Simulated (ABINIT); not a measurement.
Diamond (Fd-3m, 2 atoms a cell), treated twice.

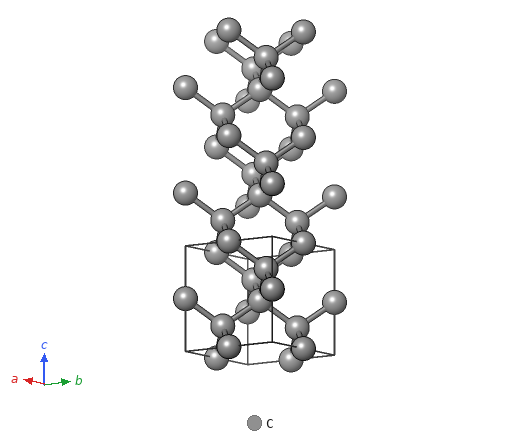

The structure (carbon grey). 1×1×3 conventional cells are drawn. Some periodic images of atoms are drawn too.

It takes space group Fd-3m (No. 227, cubic). Conventional cell: a = 3.567 Å, b = 3.567 Å, c = 3.567 Å, α = 90.00°, β = 90.00°, γ = 90.00°. Nearest to C lie 4 C at 1.54 Å.

```xyz
2
Lattice="0.0000 1.7834 1.7834 1.7834 0.0000 1.7834 1.7834 1.7834 0.0000" Properties=species:S:1:pos:R:3 pbc="T T T"
C     0.0000    0.0000    0.0000
C     0.8917    0.8917    0.8917
```

The cell and positions come from the Crystallography Open Database and are kept as given unless a step says otherwise.

The first (ABINIT, G0W0 on PBE, norm-conserving files, 6×6×6 mesh, 56 bands, screening to 217.7 eV, Godby-Needs plasmon pole) moved the gap on the mesh from 4.21 eV to 5.48 eV.

What gap does the second give (ABINIT, QSGW on PBE, norm-conserving files, 6×6×6 mesh, 56 bands, screening to 217.7 eV, Godby-Needs plasmon pole, carried to self-consistency)?

5.88 eV, that is +0.40 eV from the first. Updating levels and orbitals weakens the screening, and without vertex terms the gap overshoots.

The 6×6×6 mesh is coarse for this cell, which bears on the long-range parts of exchange and screening.

In the updated screening the q = 0 part is built from Kohn-Sham bands under a rigid shift, the other q from the quasiparticle levels.

Measured cost of this study's runs, whether or not they are used above (ABINIT, PBE, C, 2 atoms, cutoff 37 Ha), all on 8 MPI ranks of Arm Neoverse V2, shared host:

| run | k-mesh | bands | screening cutoff | frequencies | runs | wall time |
| --- | --- | --- | --- | --- | --- | --- |
| SCF | 10×10×10 | – | – | – | 1 | 2.4 s |
| states at fixed density | 6×6×6 | 64 | – | – | 1 | 2.5 s |
| screening | 6×6×6 | 56 | 8 Ha | plasmon pole | 1 | 3.8 s |
| G0W0 self-energy | 6×6×6 | 56 | 8 Ha | plasmon pole | 1 | 1.8 s |
| QSGW self-energy, one cycle | 6×6×6 | 56 | 8 Ha | plasmon pole | 5 | 42 to 43 s each |
| screening, one cycle | 6×6×6 | 56 | 8 Ha | plasmon pole | 8 | 1.3 to 3.8 s each |

Each time is that of one step. Some steps read the files of earlier runs, which need not all be listed here.

[Paths, hosts, dates, memory and timing lines, banners, echoed tables and standing remarks are left out of the program output.]

[Logs are printed without paths, hosts, clocks, repeated set-up lines and the standing remarks that a program may print on its own settings, such as how far it seeks lower states.]

[Runs of the session that timed out or met a known fault of the program may be left out.]

[Hosts, paths, dates, database ids (printed as entryN), source tags and the programs' standing remarks are cut or masked in the printed files.]

[G0W0 gaps are taken among the corrected bands and points alone; a level outside them can change the order at an edge.]

[Where the unnamed code stands beside ABINIT at settings called matched, ABINIT's density can come from a denser mesh and the files from another edition; pairs whose starting gaps differed by over 0.03 eV were left out, so agreement reads better than it is.]
